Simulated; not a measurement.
Single-point calculation, with input and output: C48H34

- system: C48H34
- method: RKS B3LYP-D4/def2-SVP

The geometry comes from this level: PBE-D4/def2-SVP.

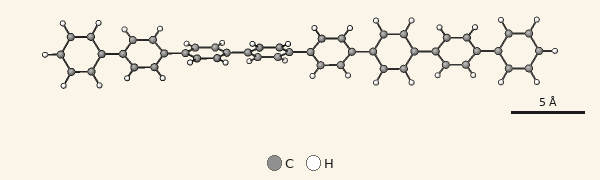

Fig. 1: The structure (ball-and-stick view, seen at a tilt). Bond lengths as drawn: C–C 1.40 to 1.48 Å and C–H 1.10 Å.

**Summary**

```csv
quantity,value
outcome,converged
total energy,−50300.9941 eV
mean-field energy,−50295.7083 eV
dispersion energy,−5.2859 eV
SCF solution under orbital rotations,stable
HOMO,−5.61 eV
LUMO,−1.83 eV
largest force (length of the vector),0.303 eV/Å
dipole moment,0.01 D
hardware,"4 CPU threads and a GPU, shared host"
wall time,19 s (CPU time 22 s)
peak memory,2.3 GiB
```

**Input file**
```yaml
crystal:
  periodic: [false, false, false]
  atoms:
    - {symbol: C, position_ang: [16.620228, -0.117089, 0.072889]}
    - {symbol: C, position_ang: [15.913754, -0.230950, -1.135330]}
    - {symbol: C, position_ang: [14.512693, -0.220656, -1.137964]}
    - {symbol: C, position_ang: [13.782864, -0.097651, 0.067176]}
    - {symbol: C, position_ang: [12.300139, -0.087443, 0.064132]}
    - {symbol: C, position_ang: [11.559938, -0.671903, 1.117082]}
    - {symbol: C, position_ang: [10.162316, -0.664106, 1.113389]}
    - {symbol: C, position_ang: [9.434400, -0.067914, 0.057983]}
    - {symbol: C, position_ang: [7.953444, -0.058025, 0.054415]}
    - {symbol: C, position_ang: [7.210462, -1.130326, 0.599678]}
    - {symbol: C, position_ang: [5.813060, -1.122316, 0.593514]}
    - {symbol: C, position_ang: [5.087290, -0.039578, 0.045661]}
    - {symbol: C, position_ang: [3.606422, -0.030399, 0.039811]}
    - {symbol: C, position_ang: [2.878882, 1.173841, 0.179168]}
    - {symbol: C, position_ang: [1.481508, 1.182412, 0.174165]}
    - {symbol: C, position_ang: [0.740404, -0.012318, 0.024975]}
    - {symbol: C, position_ang: [-0.740398, -0.002597, 0.015417]}
    - {symbol: C, position_ang: [-1.473929, 0.918548, 0.797906]}
    - {symbol: C, position_ang: [-2.871287, 0.927226, 0.788981]}
    - {symbol: C, position_ang: [-3.606312, 0.018120, -0.006008]}
    - {symbol: C, position_ang: [-5.086917, 0.029844, -0.018327]}
    - {symbol: C, position_ang: [-5.814250, -0.294281, -1.186783]}
    - {symbol: C, position_ang: [-7.211481, -0.281501, -1.199078]}
    - {symbol: C, position_ang: [-7.953719, 0.054230, -0.043298]}
    - {symbol: C, position_ang: [-9.434409, 0.067556, -0.056613]}
    - {symbol: C, position_ang: [-10.168315, 0.971505, 0.745962]}
    - {symbol: C, position_ang: [-11.565777, 0.984270, 0.733113]}
    - {symbol: C, position_ang: [-12.300567, 0.094448, -0.083639]}
    - {symbol: C, position_ang: [-13.783137, 0.108707, -0.098023]}
    - {symbol: C, position_ang: [-14.519771, 0.398050, 1.074166]}
    - {symbol: C, position_ang: [-15.920729, 0.411568, 1.060710]}
    - {symbol: C, position_ang: [-16.619808, 0.136271, -0.125752]}
    - {symbol: C, position_ang: [-15.903174, -0.152796, -1.298379]}
    - {symbol: C, position_ang: [-14.502224, -0.166501, -1.284437]}
    - {symbol: C, position_ang: [-11.567351, -0.809355, -0.886326]}
    - {symbol: C, position_ang: [-10.169909, -0.822813, -0.872809]}
    - {symbol: C, position_ang: [-7.226116, 0.377144, 1.125381]}
    - {symbol: C, position_ang: [-5.828839, 0.366158, 1.137438]}
    - {symbol: C, position_ang: [-2.872705, -0.902077, -0.789451]}
    - {symbol: C, position_ang: [-1.475408, -0.913599, -0.777488]}
    - {symbol: C, position_ang: [1.467872, -1.216407, -0.115816]}
    - {symbol: C, position_ang: [2.865224, -1.225475, -0.106353]}
    - {symbol: C, position_ang: [5.830297, 1.033923, -0.497258]}
    - {symbol: C, position_ang: [7.227673, 1.023955, -0.494876]}
    - {symbol: C, position_ang: [10.174938, 0.518335, -0.994221]}
    - {symbol: C, position_ang: [11.572518, 0.507102, -0.991923]}
    - {symbol: C, position_ang: [14.509425, 0.015256, 1.275291]}
    - {symbol: C, position_ang: [15.910476, 0.006239, 1.278282]}
    - {symbol: H, position_ang: [17.720786, -0.124701, 0.075156]}
    - {symbol: H, position_ang: [16.459142, -0.337436, -2.085927]}
    - {symbol: H, position_ang: [13.970417, -0.338414, -2.088583]}
    - {symbol: H, position_ang: [12.092805, -1.159145, 1.947764]}
    - {symbol: H, position_ang: [9.619905, -1.114386, 1.958543]}
    - {symbol: H, position_ang: [7.741083, -1.997862, 1.020304]}
    - {symbol: H, position_ang: [5.268845, -1.967567, 1.041233]}
    - {symbol: H, position_ang: [3.421591, 2.121700, 0.313071]}
    - {symbol: H, position_ang: [0.949501, 2.141020, 0.268753]}
    - {symbol: H, position_ang: [-0.936009, 1.630880, 1.441419]}
    - {symbol: H, position_ang: [-3.407935, 1.669657, 1.398675]}
    - {symbol: H, position_ang: [-5.271170, -0.523640, -2.116003]}
    - {symbol: H, position_ang: [-7.741564, -0.500695, -2.138162]}
    - {symbol: H, position_ang: [-9.630682, 1.705634, 1.365054]}
    - {symbol: H, position_ang: [-12.102265, 1.727220, 1.342740]}
    - {symbol: H, position_ang: [-13.983266, 0.587822, 2.016425]}
    - {symbol: H, position_ang: [-16.472268, 0.630310, 1.988356]}
    - {symbol: H, position_ang: [-17.720297, 0.146994, -0.136510]}
    - {symbol: H, position_ang: [-16.440625, -0.360916, -2.236687]}
    - {symbol: H, position_ang: [-13.951206, -0.366791, -2.216080]}
    - {symbol: H, position_ang: [-12.106112, -1.542197, -1.506101]}
    - {symbol: H, position_ang: [-9.634593, -1.566983, -1.481829]}
    - {symbol: H, position_ang: [-7.768701, 0.605585, 2.055074]}
    - {symbol: H, position_ang: [-5.298187, 0.586545, 2.075967]}
    - {symbol: H, position_ang: [-3.410846, -1.636682, -1.407253]}
    - {symbol: H, position_ang: [-0.938300, -1.633603, -1.413090]}
    - {symbol: H, position_ang: [0.924817, -2.168222, -0.216104]}
    - {symbol: H, position_ang: [3.397300, -2.180095, -0.234806]}
    - {symbol: H, position_ang: [5.299757, 1.886023, -0.948389]}
    - {symbol: H, position_ang: [7.771964, 1.884558, -0.912270]}
    - {symbol: H, position_ang: [9.642363, 0.975866, -1.841725]}
    - {symbol: H, position_ang: [12.115530, 0.987011, -1.820301]}
    - {symbol: H, position_ang: [13.964976, 0.140529, 2.223707]}
    - {symbol: H, position_ang: [16.453508, 0.105341, 2.231026]}
basis:
  gaussian: {orbitals: def2-SVP, fitting: {mean_field: def2-universal-jkfit}, initial_orbitals: start.molden}
hamiltonian: {xc: {name: B3LYP}, dispersion: d4}
scf: {omitted_lower_state_checks: [starts]}
output: {forces: true, orbitals: {seedname: orbitals}}
```

Command:
```bash
dft run in.yaml --threads 4 --pin off --events-out ev --progress --plain --max-ram 66560MiB --backend cuda --devices 0, --max-vram 37GiB
```

**Log**
```
Functional definition: B3LYP
  name "B3LYP"
  cite "Stephens, Devlin, Chabalowski & Frisch, J. Phys. Chem. 98, 11623 (1994) doi:10.1021/j100096a001"
  cite "Becke, Phys. Rev. A 38, 3098 (1988) doi:10.1103/PhysRevA.38.3098"
  cite "Lee, Yang & Parr, Phys. Rev. B 37, 785 (1988) doi:10.1103/PhysRevB.37.785"
  cite "Vosko, Wilk & Nusair, Can. J. Phys. 58, 1200 (1980) doi:10.1139/p80-159"
  parameter a0 = 0.2
  parameter ax = 0.72
  parameter ac = 0.81
  exchange = (1 - a0 - ax)*slater_x + ax*b88_x + a0*exact_x
  correlation = (1 - ac)*vwn_rpa_c + ac*lyp_c
these checks for a lower state are left out or cut short: starts
4212 factors; integrals over basis functions are off by at most 2.2e-1 eV
mean field evaluation 1: about -50295.4250 eV, gradient 1.1e1 eV
mean field evaluation 2: about -50295.7344 eV, gradient 2.3e-1 eV
mean field evaluation 4: about -50295.7074 eV, gradient 2.8e-4 eV
mean field -50295.70740889 eV, -1848.3331556217 hartree, gradient 1.5e-5 eV, S^2 0.000000; 0 other end points of the search recorded, 0 dependent functions left out
the calculation of the forces begins
reference -50295.70828470 eV, -1848.3331878073 hartree; 161, 161 occupied and 681, 681 virtual orbitals, 4212 factors
Total energy: -50300.99413928 eV, -1848.5274393803 hartree
Atom 0 at    16.620228    -0.117089     0.072889 Å, force    -0.053933    -0.001205     0.000588 eV/Å
Atom 1 at    15.913754    -0.230950    -1.135330 Å, force    -0.008777     0.006678     0.040805 eV/Å
Atom 2 at    14.512693    -0.220656    -1.137964 Å, force    -0.020723    -0.017807     0.042372 eV/Å
Atom 3 at    13.782864    -0.097651     0.067176 Å, force     0.279471    -0.002274     0.001121 eV/Å
Atom 4 at    12.300139    -0.087443     0.064132 Å, force    -0.287296     0.002094    -0.000571 eV/Å
Atom 5 at    11.559938    -0.671903     1.117082 Å, force     0.022897     0.003683    -0.042853 eV/Å
Atom 6 at    10.162316    -0.664106     1.113389 Å, force    -0.023192     0.037824    -0.031406 eV/Å
Atom 7 at     9.434400    -0.067914     0.057983 Å, force     0.288088    -0.001903     0.000527 eV/Å
Atom 8 at     7.953444    -0.058025     0.054415 Å, force    -0.284561     0.001884    -0.000740 eV/Å
Atom 9 at     7.210462    -1.130326     0.599678 Å, force     0.021746     0.029529    -0.034980 eV/Å
Atom 10 at     5.813060    -1.122316     0.593514 Å, force    -0.020766     0.046632    -0.003569 eV/Å
Atom 11 at     5.087290    -0.039578     0.045661 Å, force     0.283342    -0.001658     0.000959 eV/Å
Atom 12 at     3.606422    -0.030399     0.039811 Å, force    -0.279808     0.001610    -0.001376 eV/Å
Atom 13 at     2.878882     1.173841     0.179168 Å, force     0.017935    -0.041429     0.013220 eV/Å
Atom 14 at     1.481508     1.182412     0.174165 Å, force    -0.018576    -0.038071    -0.022617 eV/Å
Atom 15 at     0.740404    -0.012318     0.024975 Å, force     0.280269    -0.001697     0.001610 eV/Å
Atom 16 at    -0.740398    -0.002597     0.015417 Å, force    -0.279864     0.001908    -0.001901 eV/Å
Atom 17 at    -1.473929     0.918548     0.797906 Å, force     0.017740    -0.042010    -0.012579 eV/Å
Atom 18 at    -2.871287     0.927226     0.788981 Å, force    -0.016865    -0.016329    -0.037637 eV/Å
Atom 19 at    -3.606312     0.018120    -0.006008 Å, force     0.278734    -0.002015     0.002287 eV/Å
Atom 20 at    -5.086917     0.029844    -0.018327 Å, force    -0.283402     0.002272    -0.002523 eV/Å
Atom 21 at    -5.814250    -0.294281    -1.186783 Å, force     0.019357     0.034361     0.033305 eV/Å
Atom 22 at    -7.211481    -0.281501    -1.199078 Å, force    -0.018139     0.032998     0.031039 eV/Å
Atom 23 at    -7.953719     0.054230    -0.043298 Å, force     0.281422    -0.002475     0.002451 eV/Å
Atom 24 at    -9.434409     0.067556    -0.056613 Å, force    -0.287853     0.002568    -0.002748 eV/Å
Atom 25 at   -10.168315     0.971505     0.745962 Å, force     0.023159    -0.017098    -0.047485 eV/Å
Atom 26 at   -11.565777     0.984270     0.733113 Å, force    -0.022740    -0.018251    -0.048062 eV/Å
Atom 27 at   -12.300567     0.094448    -0.083639 Å, force     0.285407    -0.002613     0.002828 eV/Å
Atom 28 at   -13.783137     0.108707    -0.098023 Å, force    -0.273688     0.002634    -0.002772 eV/Å
Atom 29 at   -14.519771     0.398050     1.074166 Å, force     0.020786    -0.030190    -0.041059 eV/Å
Atom 30 at   -15.920729     0.411568     1.060710 Å, force     0.006912    -0.011704    -0.041776 eV/Å
Atom 31 at   -16.619808     0.136271    -0.125752 Å, force     0.054408    -0.000500     0.000652 eV/Å
Atom 32 at   -15.903174    -0.152796    -1.298379 Å, force     0.006402     0.011595     0.041801 eV/Å
Atom 33 at   -14.502224    -0.166501    -1.284437 Å, force     0.020647     0.029761     0.041510 eV/Å
Atom 34 at   -11.567351    -0.809355    -0.886326 Å, force    -0.023008     0.018793     0.047630 eV/Å
Atom 35 at   -10.169909    -0.822813    -0.872809 Å, force     0.022450     0.016707     0.047824 eV/Å
Atom 36 at    -7.226116     0.377144     1.125381 Å, force    -0.018331    -0.032561    -0.031563 eV/Å
Atom 37 at    -5.828839     0.366158     1.137438 Å, force     0.019144    -0.034503    -0.033202 eV/Å
Atom 38 at    -2.872705    -0.902077    -0.789451 Å, force    -0.017106     0.016591     0.037105 eV/Å
Atom 39 at    -1.475408    -0.913599    -0.777488 Å, force     0.018043     0.041894     0.012419 eV/Å
Atom 40 at     1.467872    -1.216407    -0.115816 Å, force    -0.018393     0.038056     0.022100 eV/Å
Atom 41 at     2.865224    -1.225475    -0.106353 Å, force     0.018806     0.041422    -0.013225 eV/Å
Atom 42 at     5.830297     1.033923    -0.497258 Å, force    -0.021532    -0.046454     0.003159 eV/Å
Atom 43 at     7.227673     1.023955    -0.494876 Å, force     0.020907    -0.029680     0.034835 eV/Å
Atom 44 at    10.174938     0.518335    -0.994221 Å, force    -0.023936    -0.037561     0.031184 eV/Å
Atom 45 at    11.572518     0.507102    -0.991923 Å, force     0.022536    -0.003988     0.042956 eV/Å
Atom 46 at    14.509425     0.015256     1.275291 Å, force    -0.020859     0.018061    -0.043079 eV/Å
Atom 47 at    15.910476     0.006239     1.278282 Å, force    -0.007348    -0.004458    -0.041241 eV/Å
Atom 48 at    17.720786    -0.124701     0.075156 Å, force    -0.274911     0.002182    -0.000685 eV/Å
Atom 49 at    16.459142    -0.337436    -2.085927 Å, force    -0.136164     0.027572     0.245945 eV/Å
Atom 50 at    13.970417    -0.338414    -2.088583 Å, force     0.153905     0.033212     0.256675 eV/Å
Atom 51 at    12.092805    -1.159145     1.947764 Å, force    -0.150316     0.130442    -0.223893 eV/Å
Atom 52 at     9.619905    -1.114386     1.958543 Å, force     0.154375     0.120565    -0.225993 eV/Å
Atom 53 at     7.741083    -1.997862     1.020304 Å, force    -0.150299     0.230547    -0.112632 eV/Å
Atom 54 at     5.268845    -1.967567     1.041233 Å, force     0.154079     0.224722    -0.118100 eV/Å
Atom 55 at     3.421591     2.121700     0.313071 Å, force    -0.152862    -0.249564    -0.034460 eV/Å
Atom 56 at     0.949501     2.141020     0.268753 Å, force     0.150228    -0.251796    -0.025339 eV/Å
Atom 57 at    -0.936009     1.630880     1.441419 Å, force    -0.151453    -0.187348    -0.168597 eV/Å
Atom 58 at    -3.407935     1.669657     1.398675 Å, force     0.150479    -0.194968    -0.161479 eV/Å
Atom 59 at    -5.271170    -0.523640    -2.116003 Å, force    -0.152689     0.058334     0.246577 eV/Å
Atom 60 at    -7.741564    -0.500695    -2.138162 Å, force     0.148825     0.055933     0.250269 eV/Å
Atom 61 at    -9.630682     1.705634     1.365054 Å, force    -0.152821    -0.199863    -0.166114 eV/Å
Atom 62 at   -12.102265     1.727220     1.342740 Å, force     0.151658    -0.202303    -0.163168 eV/Å
Atom 63 at   -13.983266     0.587822     2.016425 Å, force    -0.153966    -0.050395    -0.255939 eV/Å
Atom 64 at   -16.472268     0.630310     1.988356 Å, force     0.139302    -0.056010    -0.242091 eV/Å
Atom 65 at   -17.720297     0.146994    -0.136510 Å, force     0.274907    -0.002702     0.002734 eV/Å
Atom 66 at   -16.440625    -0.360916    -2.236687 Å, force     0.135748     0.053322     0.245057 eV/Å
Atom 67 at   -13.951206    -0.366791    -2.216080 Å, force    -0.157848     0.053411     0.252865 eV/Å
Atom 68 at   -12.106112    -1.542197    -1.506101 Å, force     0.152416     0.199476     0.166043 eV/Å
Atom 69 at    -9.634593    -1.566983    -1.481829 Å, force    -0.151920     0.202680     0.163211 eV/Å
Atom 70 at    -7.768701     0.605585     2.055074 Å, force     0.152173    -0.058490    -0.247472 eV/Å
Atom 71 at    -5.298187     0.586545     2.075967 Å, force    -0.149201    -0.055778    -0.249147 eV/Å
Atom 72 at    -3.410846    -1.636682    -1.407253 Å, force     0.150844     0.192842     0.163770 eV/Å
Atom 73 at    -0.938300    -1.633603    -1.413090 Å, force    -0.151273     0.189590     0.166403 eV/Å
Atom 74 at     0.924817    -2.168222    -0.216104 Å, force     0.153098     0.250005     0.026884 eV/Å
Atom 75 at     3.397300    -2.180095    -0.234806 Å, force    -0.150198     0.251471     0.032870 eV/Å
Atom 76 at     5.299757     1.886023    -0.948389 Å, force     0.150570    -0.226715     0.119067 eV/Å
Atom 77 at     7.771964     1.884558    -0.912270 Å, force    -0.153983    -0.228754     0.111804 eV/Å
Atom 78 at     9.642363     0.975866    -1.841725 Å, force     0.151761    -0.122616     0.226631 eV/Å
Atom 79 at    12.115530     0.987011    -1.820301 Å, force    -0.153024    -0.128448     0.223296 eV/Å
Atom 80 at    13.964976     0.140529     2.223707 Å, force     0.154516    -0.035610    -0.256021 eV/Å
Atom 81 at    16.453508     0.105341     2.231026 Å, force    -0.135869    -0.026061    -0.246295 eV/Å
Dipole moment:     0.001956     0.000479    -0.001216 e Å
Checks for a lower state left out: starts
```

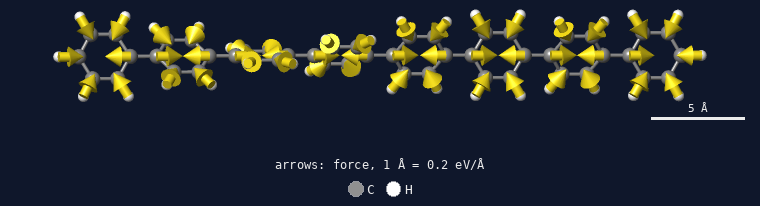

Fig. 2: Forces on the atoms as yellow arrows (ball-and-stick view, seen at a tilt). The largest act on H51, H52, H53, H54, H55, H62 and 10 more (0.30 eV/Å); H56, H59, H60, H61, H71, H72 and 2 more (0.30 eV/Å); H57, H58, H74, H75 (0.29 eV/Å); C5, C8, C25, C28 (0.29 eV/Å), among others. Atoms are counted from 1 in the order of the input and aren't labelled in the picture. The geometry is not a stationary point of this energy.

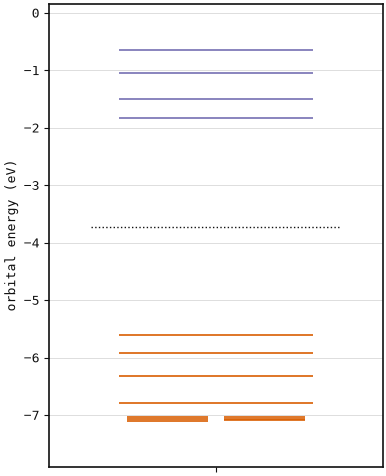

Fig. 3: Orbital energies near the frontier; the dotted line parts filled from empty levels, and levels within 0.02 eV of each other stand side by side. Highest filled −5.61 eV, lowest empty −1.83 eV, 3.78 eV apart.

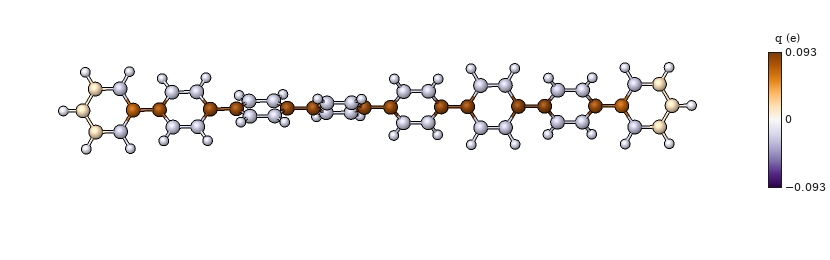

Fig. 4: Mulliken charges, as the colour of each atom (ball-and-stick view, seen at a tilt). By element: C −0.03 to +0.09 and H −0.02 to −0.01 e.

Hardware used: one NVIDIA H100 GPU, with 4 threads of AMD EPYC 7R13. The machine and GPU were shared with other jobs. The program was a development build.
